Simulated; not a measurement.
# Phonon branches of GaAs

GaAs in the cubic space group F4̄3m, a = 5.745 Å. Frequencies computed with PBE from force constants that density-functional perturbation theory gave on 4 × 4 × 4 wavevectors (a plane-wave cutoff of 420 eV and 12 × 12 × 12 k-points), at the computed lattice constants. The density of states is smoothed a little.

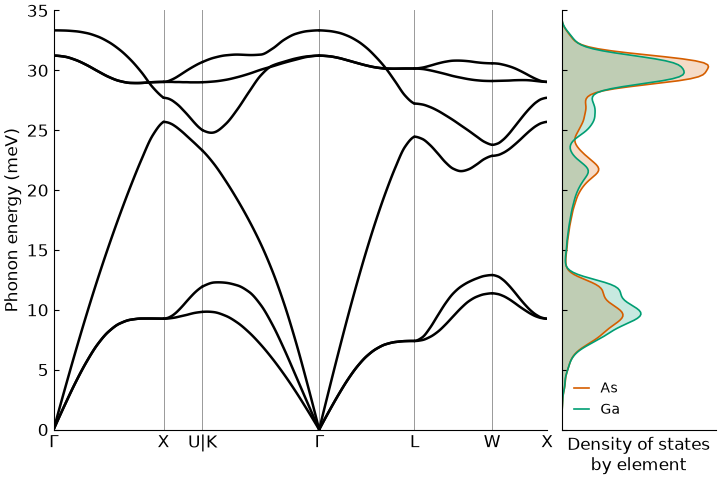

Six branches are drawn, three for each of the two atoms of the primitive cell. On the lines shown the spectrum ends at 33.3 meV, at Γ. The density of states peaks near 30.1 meV; half of all modes lie below 24.3 meV. The slopes of the acoustic branches next to Γ give speeds of sound towards X of 2.8 km/s for the two transverse waves and 4.6 km/s for the longitudinal one. Along Γ–X, for example, the two lowest branches coincide: they are the transverse acoustic pair, which reaches 9.3 meV at X.

The run (DFPT phonons, PBE, GaAs, 2 atoms, k-mesh 12×12×12, cutoff 420 eV, q-mesh 4×4×4) took 2.3 min on 4 threads of AMD EPYC 9R45 (Zen 5), shared host.
